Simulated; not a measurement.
# The crystal structure of Li₃BrO

Li₃BrO, cubic, space group Pm3̄m (No. 221); a = 3.936 Å. The picture shows the structure after relaxing cell and atoms with PBEsol.

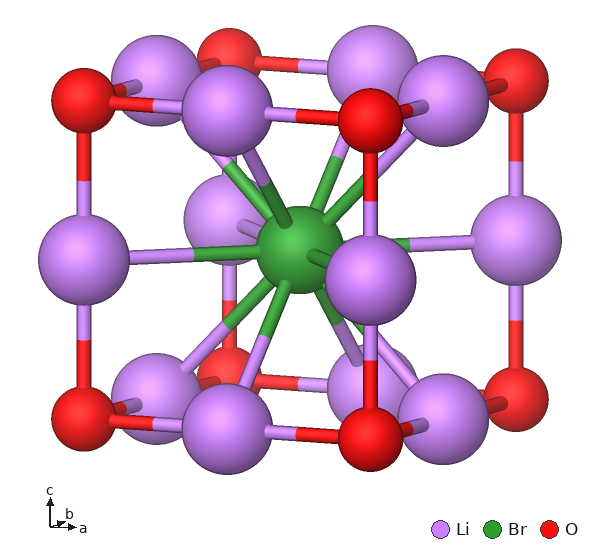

An atom on a face belongs half to this cell, one on an edge a quarter and one at a corner an eighth, since the neighbouring cells share it. That gives:

```
element        place  drawn  share of each  atoms
     Li   on an edge     12            1/4      3
     Br       inside      1              1      1
      O  at a corner      8            1/8      1
```

So the cell holds 3 Li, 1 Br and 1 O, which is one formula unit of Li₃BrO.

Its volume is 60.98 Å³ and the atoms in it weigh 116.72 u, so the density is 116.72 × 1.6605 / 60.98 = 3.18 g/cm³.

The run (cell relaxation, PBEsol, Li3BrO, 5 atoms, k-mesh 6×6×6, cutoff 420 eV) took 3.7 s on 4 threads of Arm Neoverse V1, shared host.
